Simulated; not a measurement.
# Phonons of InAs

InAs (space group F4̄3m, No. 216), with a = 6.087 Å. The plot shows phonons computed with PBEsol by linear response on a 4 × 4 × 4 mesh of wavevectors, at the computed lattice constants. Acoustic and optical branches have colours of their own.

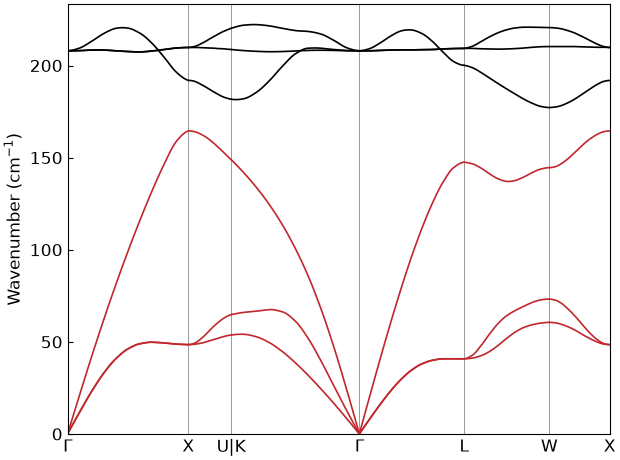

With two atoms in the primitive cell there are six branches, three of them acoustic. Between 164 and 177 cm⁻¹ there are no modes; this gap parts the acoustic from the optical branches on these lines. Along Γ–X, for example, the two lowest branches coincide: they are the transverse acoustic pair, which reaches 48.5 cm⁻¹ at X.

| point | frequencies (cm⁻¹) |
| --- | --- |
| Γ | 0.0 (3×), 208 (3×) |
| X | 48.5 (2×), 164, 192, 210 (2×) |
| U, K | 53.7, 64.8, 149, 182, 209, 220 |
| L | 40.8 (2×), 148, 200, 209 (2×) |
| W | 60.6, 73.2, 145, 177, 210, 221 |

Measured cost: 3.9 min on 4 threads of Intel Xeon 6975P-C (Granite Rapids), shared host (DFPT phonons, PBEsol, InAs, 2 atoms, k-mesh 12×12×12, cutoff 420 eV, q-mesh 4×4×4).
